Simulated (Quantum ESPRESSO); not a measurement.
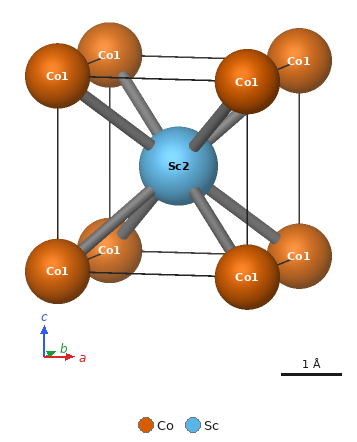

Figure 1. The input geometry (ball-and-stick view of the cell of the calculation, seen slightly off an axis; atoms are numbered from 1 in the order of the input).

## Band-structure run of ScCo (part 1 of 3)

The run: band-structure run of ScCo (Pm-3m, 2 atoms in the cell). Method and program: Kohn-Sham DFT of a periodic cell, optB86b-vdW, PseudoDojo 0.5 SR PBE standard, spin-polarised (Quantum ESPRESSO 7.5).

The structure derives from an entry of the Crystallography Open Database. The geometry was changed: volume scaled by 1.15.

**Input file**
```
&CONTROL
  calculation = 'scf'
  prefix = 'pwscf'
  outdir = './tmp'
  pseudo_dir = './pseudo'
  tprnfor = .true.
  tstress = .true.
  disk_io = 'low'
/
&SYSTEM
  ibrav = 0
  nat = 2
  ntyp = 2
  ecutwfc = 96
  nbnd = 24
  input_dft = 'vdw-df-ob86'
  occupations = 'smearing'
  smearing = 'mp'
  degauss = 0.01469973
  nspin = 2
  starting_magnetization(1) = 0.1176
  starting_magnetization(2) = 0
/
&ELECTRONS
  conv_thr = 4d-10
  electron_maxstep = 120
  mixing_beta = 0.3
/
ATOMIC_SPECIES
Co    58.9332 Co.upf
Sc    44.9559 Sc.upf
CELL_PARAMETERS angstrom
   3.2949836447    0.0000000000    0.0000000000
   0.0000000000    3.2949836447    0.0000000000
   0.0000000000    0.0000000000    3.2949836447
ATOMIC_POSITIONS crystal
Co     0.0000000000    0.0000000000    0.0000000000
Sc     0.5000000000    0.5000000000    0.5000000000
K_POINTS automatic
8 8 8 0 0 0
```

**File bands.in**
```
&CONTROL
  calculation = 'bands'
  prefix = 'pwscf'
  outdir = './tmp'
  pseudo_dir = './pseudo'
  disk_io = 'low'
  verbosity = 'high'
/
&SYSTEM
  ibrav = 0
  nat = 2
  ntyp = 2
  ecutwfc = 96
  nbnd = 24
  input_dft = 'vdw-df-ob86'
  occupations = 'smearing'
  smearing = 'mp'
  degauss = 0.01469973
  nspin = 2
  starting_magnetization(1) = 0.1176
  starting_magnetization(2) = 0
/
&ELECTRONS
  conv_thr = 1d-08
  electron_maxstep = 120
  mixing_beta = 0.3
  diago_full_acc = .true.
/
ATOMIC_SPECIES
Co    58.9332 Co.upf
Sc    44.9559 Sc.upf
CELL_PARAMETERS angstrom
   3.2949836447    0.0000000000    0.0000000000
   0.0000000000    3.2949836447    0.0000000000
   0.0000000000    0.0000000000    3.2949836447
ATOMIC_POSITIONS crystal
Co     0.0000000000    0.0000000000    0.0000000000
Sc     0.5000000000    0.5000000000    0.5000000000
K_POINTS crystal
60
 0.0000000000  0.0000000000  0.0000000000 1
 0.0000000000  0.0714285714  0.0000000000 1
 0.0000000000  0.1428571429  0.0000000000 1
 0.0000000000  0.2142857143  0.0000000000 1
 0.0000000000  0.2857142857  0.0000000000 1
 0.0000000000  0.3571428571  0.0000000000 1
 0.0000000000  0.4285714286  0.0000000000 1
 0.0000000000  0.5000000000  0.0000000000 1
 0.0714285714  0.5000000000  0.0000000000 1
 0.1428571429  0.5000000000  0.0000000000 1
 0.2142857143  0.5000000000  0.0000000000 1
 0.2857142857  0.5000000000  0.0000000000 1
 0.3571428571  0.5000000000  0.0000000000 1
 0.4285714286  0.5000000000  0.0000000000 1
 0.5000000000  0.5000000000  0.0000000000 1
 0.4545454545  0.4545454545  0.0000000000 1
 0.4090909091  0.4090909091  0.0000000000 1
 0.3636363636  0.3636363636  0.0000000000 1
 0.3181818182  0.3181818182  0.0000000000 1
 0.2727272727  0.2727272727  0.0000000000 1
 0.2272727273  0.2272727273  0.0000000000 1
 0.1818181818  0.1818181818  0.0000000000 1
 0.1363636364  0.1363636364  0.0000000000 1
 0.0909090909  0.0909090909  0.0000000000 1
 0.0454545455  0.0454545455  0.0000000000 1
 0.0000000000  0.0000000000  0.0000000000 1
 0.0357142857  0.0357142857  0.0357142857 1
 0.0714285714  0.0714285714  0.0714285714 1
 0.1071428571  0.1071428571  0.1071428571 1
 0.1428571429  0.1428571429  0.1428571429 1
 0.1785714286  0.1785714286  0.1785714286 1
 0.2142857143  0.2142857143  0.2142857143 1
 0.2500000000  0.2500000000  0.2500000000 1
 0.2857142857  0.2857142857  0.2857142857 1
 0.3214285714  0.3214285714  0.3214285714 1
 0.3571428571  0.3571428571  0.3571428571 1
 0.3928571429  0.3928571429  0.3928571429 1
 0.4285714286  0.4285714286  0.4285714286 1
 0.4642857143  0.4642857143  0.4642857143 1
 0.5000000000  0.5000000000  0.5000000000 1
 0.4545454545  0.5000000000  0.4545454545 1
 0.4090909091  0.5000000000  0.4090909091 1
 0.3636363636  0.5000000000  0.3636363636 1
 0.3181818182  0.5000000000  0.3181818182 1
 0.2727272727  0.5000000000  0.2727272727 1
 0.2272727273  0.5000000000  0.2272727273 1
 0.1818181818  0.5000000000  0.1818181818 1
 0.1363636364  0.5000000000  0.1363636364 1
 0.0909090909  0.5000000000  0.0909090909 1
 0.0454545455  0.5000000000  0.0454545455 1
 0.0000000000  0.5000000000  0.0000000000 1
 0.5000000000  0.5000000000  0.0000000000 1
 0.5000000000  0.5000000000  0.0625000000 1
 0.5000000000  0.5000000000  0.1250000000 1
 0.5000000000  0.5000000000  0.1875000000 1
 0.5000000000  0.5000000000  0.2500000000 1
 0.5000000000  0.5000000000  0.3125000000 1
 0.5000000000  0.5000000000  0.3750000000 1
 0.5000000000  0.5000000000  0.4375000000 1
 0.5000000000  0.5000000000  0.5000000000 1
```

Machine: 1 thread of Intel Xeon (Sapphire Rapids), 16 GiB of memory available, shared host.

Command:
```bash
OMP_NUM_THREADS=1 pw.x -in pw.in > pw.out
OMP_NUM_THREADS=1 pw.x -in bands.in > bands.out
```

**Log**
```
This program is part of the open-source Quantum ESPRESSO suite
     for quantum simulation of materials; please cite
         "P. Giannozzi et al., J. Phys.:Condens. Matter 21 395502 (2009);
         "P. Giannozzi et al., J. Phys.:Condens. Matter 29 465901 (2017);
         "P. Giannozzi et al., J. Chem. Phys. 152 154105 (2020);
          URL
     in publications or presentations arising from this work. More details at

     IMPORTANT: XC functional enforced from input :
     Exchange-correlation= VDW-DF-OB86
                           (   1   4  24   0   1   0   0)
     Any further DFT definition will be discarded
     Please, verify this is what you really want

     Message from routine setup:
     using ibrav=0 with symmetry is DISCOURAGED, use correct ibrav instead

     Subspace diagonalization in iterative solution of the eigenvalue problem:
     a serial algorithm will be used

     G-vector sticks info
     --------------------
     sticks:   dense  smooth     PW     G-vecs:    dense   smooth      PW
     Sum        1201    1201    349                30839    30839    4945

     Using Slab Decomposition

     bravais-lattice index     =            0
     lattice parameter (alat)  =       6.2266  a.u.
     unit-cell volume          =     241.4106 (a.u.)^3
     number of atoms/cell      =            2
     number of atomic types    =            2
     number of electrons       =        28.00
     number of Kohn-Sham states=           24
     kinetic-energy cutoff     =      96.0000  Ry
     charge density cutoff     =     384.0000  Ry
     scf convergence threshold =      4.0E-10
     mixing beta               =       0.3000
     number of iterations used =            8  plain     mixing
     Exchange-correlation= VDW-DF-OB86
                           (   1   4  24   0   1   0   0)

     celldm(1)=   6.226617  celldm(2)=   0.000000  celldm(3)=   0.000000
     celldm(4)=   0.000000  celldm(5)=   0.000000  celldm(6)=   0.000000

     crystal axes: (cart. coord. in units of alat)
               a(1) = (   1.000000   0.000000   0.000000 )
               a(2) = (   0.000000   1.000000   0.000000 )
               a(3) = (   0.000000   0.000000   1.000000 )

     reciprocal axes: (cart. coord. in units 2 pi/alat)
               b(1) = (  1.000000  0.000000  0.000000 )
               b(2) = (  0.000000  1.000000  0.000000 )
               b(3) = (  0.000000  0.000000  1.000000 )

     PseudoPot. # 1 for Co read from file:
     Co.upf
     Pseudo is Norm-conserving + core correction, Zval = 17.0
     Generated using ONCVPSP code by D. R. Hamann
     Using radial grid of 1388 points,  6 beta functions with:
                l(1) =   0
                l(2) =   0
                l(3) =   1
                l(4) =   1
                l(5) =   2
                l(6) =   2

     PseudoPot. # 2 for Sc read from file:
     Sc.upf
     Pseudo is Norm-conserving + core correction, Zval = 11.0
     Generated using ONCVPSP code by D. R. Hamann
     Using radial grid of 1662 points,  6 beta functions with:
                l(1) =   0
                l(2) =   0
                l(3) =   1
                l(4) =   1
                l(5) =   2
                l(6) =   2

     atomic species   valence    mass     pseudopotential
     Co               17.00    58.93320     Co( 1.00)
     Sc               11.00    44.95590     Sc( 1.00)

     Starting magnetic structure
     atomic species   magnetization
     Co              0.118
     Sc              0.000

     48 Sym. Ops., with inversion, found

   Cartesian axes

     site n.     atom                  positions (alat units)
         1        Co     tau(   1) = (   0.0000000   0.0000000   0.0000000  )
         2        Sc     tau(   2) = (   0.5000000   0.5000000   0.5000000  )

     number of k points=    35  Methfessel-Paxton smearing, width (Ry)=  0.0147
                       cart. coord. in units 2pi/alat
        k(    1) = (   0.0000000   0.0000000   0.0000000), wk =   0.0019531
        k(    2) = (   0.0000000   0.0000000   0.1250000), wk =   0.0117188
        k(    3) = (   0.0000000   0.0000000   0.2500000), wk =   0.0117188
        k(    4) = (   0.0000000   0.0000000   0.3750000), wk =   0.0117188
        k(    5) = (   0.0000000   0.0000000  -0.5000000), wk =   0.0058594
        k(    6) = (   0.0000000   0.1250000   0.1250000), wk =   0.0234375
        k(    7) = (   0.0000000   0.1250000   0.2500000), wk =   0.0468750
        k(    8) = (   0.0000000   0.1250000   0.3750000), wk =   0.0468750
        k(    9) = (   0.0000000   0.1250000  -0.5000000), wk =   0.0234375
        k(   10) = (   0.0000000   0.2500000   0.2500000), wk =   0.0234375
        k(   11) = (   0.0000000   0.2500000   0.3750000), wk =   0.0468750
        k(   12) = (   0.0000000   0.2500000  -0.5000000), wk =   0.0234375
        k(   13) = (   0.0000000   0.3750000   0.3750000), wk =   0.0234375
        k(   14) = (   0.0000000   0.3750000  -0.5000000), wk =   0.0234375
        k(   15) = (   0.0000000  -0.5000000  -0.5000000), wk =   0.0058594
        k(   16) = (   0.1250000   0.1250000   0.1250000), wk =   0.0156250
        k(   17) = (   0.1250000   0.1250000   0.2500000), wk =   0.0468750
        k(   18) = (   0.1250000   0.1250000   0.3750000), wk =   0.0468750
        k(   19) = (   0.1250000   0.1250000  -0.5000000), wk =   0.0234375
        k(   20) = (   0.1250000   0.2500000   0.2500000), wk =   0.0468750
        k(   21) = (   0.1250000   0.2500000   0.3750000), wk =   0.0937500
        k(   22) = (   0.1250000   0.2500000  -0.5000000), wk =   0.0468750
        k(   23) = (   0.1250000   0.3750000   0.3750000), wk =   0.0468750
        k(   24) = (   0.1250000   0.3750000  -0.5000000), wk =   0.0468750
        k(   25) = (   0.1250000  -0.5000000  -0.5000000), wk =   0.0117188
        k(   26) = (   0.2500000   0.2500000   0.2500000), wk =   0.0156250
        k(   27) = (   0.2500000   0.2500000   0.3750000), wk =   0.0468750
        k(   28) = (   0.2500000   0.2500000  -0.5000000), wk =   0.0234375
        k(   29) = (   0.2500000   0.3750000   0.3750000), wk =   0.0468750
        k(   30) = (   0.2500000   0.3750000  -0.5000000), wk =   0.0468750
        k(   31) = (   0.2500000  -0.5000000  -0.5000000), wk =   0.0117188
        k(   32) = (   0.3750000   0.3750000   0.3750000), wk =   0.0156250
        k(   33) = (   0.3750000   0.3750000  -0.5000000), wk =   0.0234375
        k(   34) = (   0.3750000  -0.5000000  -0.5000000), wk =   0.0117188
        k(   35) = (  -0.5000000  -0.5000000  -0.5000000), wk =   0.0019531

     Dense  grid:    30839 G-vectors     FFT dimensions: (  40,  40,  40)

     Generating pointlists ...
     new r_m :   0.3572 (alat units)  2.2244 (a.u.) for type    1
     new r_m :   0.3572 (alat units)  2.2244 (a.u.) for type    2

     Initial potential from superposition of free atoms

     starting charge      27.9971, renormalised to      28.0000

     %%%%%%%%%%%%%%%%%%%%%%%%%%%%%%%%%%%%%%%%%%%%%%%%%%%%%%%%%%%%%%%%%%%%%%%%
     %                                                                      %
     % You are using vdW-DF, which was implemented by the Thonhauser group. %
     % Please cite the following two papers that made this development      %
     % possible and the two reviews that describe the various versions:     %
     %                                                                      %
     %   T. Thonhauser et al., PRL 115, 136402 (2015).                      %
     %   T. Thonhauser et al., PRB 76, 125112 (2007).                       %
     %   K. Berland et al., Rep. Prog. Phys. 78, 066501 (2015).             %
     %   D.C. Langreth et al., J. Phys.: Condens. Matter 21, 084203 (2009). %
     %                                                                      %
     % If you are calculating stress with vdW-DF, please also cite:         %
     %                                                                      %
     %   R. Sabatini et al., J. Phys.: Condens. Matter 24, 424209 (2012).   %
     %   C.M. Frostenson et al., Electr. Struct. 4, 014001 (2022).          %
     %                                                                      %
     %%%%%%%%%%%%%%%%%%%%%%%%%%%%%%%%%%%%%%%%%%%%%%%%%%%%%%%%%%%%%%%%%%%%%%%%

     %%%%%%%%%%%%%%%%%%%%%%%%%%%%%%%%%%%%%%%%%%%%%%%%%%%%%%%%%%%%%%%%%%%%%%%%
     %                                                                      %
     %  vdW-DF NEWS:                                                        %
     %                                                                      %
     %  * vdW-DF3 is now available. DOI: 10.1021/acs.jctc.0c00471           %
     %    use with input_dft = 'vdW-DF3-opt1' or 'vdW-DF3-opt2'             %
     %                                                                      %
     %  * Unscreened and range-separated hybrid vdW-DF-cx functionals       %
     %    DOI: 10.1063/1.4986522 and 10.1088/1361-648X/ac2ad2               %
     %    use with input_dft = 'vdW-DF-cx0'    and 'vdW-DF-ahcx'            %
     %  * Unscreened and range-separated hybrid vdW-DF2-b86r functionals    %
     %    DOI: 10.1063/1.4986522 and DOI: 10.1103/PhysRevX.12.041003        %
     %    use with input_dft = 'vdW-DF2-br0' and 'vdW-DF2-ahbr'             %
     %                                                                      %
     %%%%%%%%%%%%%%%%%%%%%%%%%%%%%%%%%%%%%%%%%%%%%%%%%%%%%%%%%%%%%%%%%%%%%%%%

     Starting wfcs are   20 randomized atomic wfcs +    4 random wfcs

     Self-consistent Calculation

     iteration #  1     ecut=    96.00 Ry     beta= 0.30
     Davidson diagonalization with overlap
     ethr =  1.00E-02,  avg # of iterations =  3.4

     total energy              =    -401.98689639 Ry
     estimated scf accuracy    <       0.97338922 Ry

     total magnetization       =     0.36 Bohr mag/cell
     absolute magnetization    =     0.77 Bohr mag/cell

     iteration #  2     ecut=    96.00 Ry     beta= 0.30
     Davidson diagonalization with overlap
     ethr =  3.48E-03,  avg # of iterations =  1.7

     total energy              =    -401.37332463 Ry
     estimated scf accuracy    <      14.81326652 Ry

     total magnetization       =     0.38 Bohr mag/cell
     absolute magnetization    =     1.43 Bohr mag/cell

     iteration #  3     ecut=    96.00 Ry     beta= 0.30
     Davidson diagonalization with overlap
     ethr =  3.48E-03,  avg # of iterations =  2.0

     total energy              =    -402.32597385 Ry
     estimated scf accuracy    <       0.22418606 Ry

     total magnetization       =     0.40 Bohr mag/cell
     absolute magnetization    =     1.00 Bohr mag/cell

     iteration #  4     ecut=    96.00 Ry     beta= 0.30
     Davidson diagonalization with overlap
     ethr =  8.01E-04,  avg # of iterations =  1.0
```

Time and hardware: the optB86b-vdW band structure behind this (2 atoms in its input) took 5 min (wall time) on one thread of Intel Xeon Platinum 8488C (Sapphire Rapids). The machine was shared with other jobs.
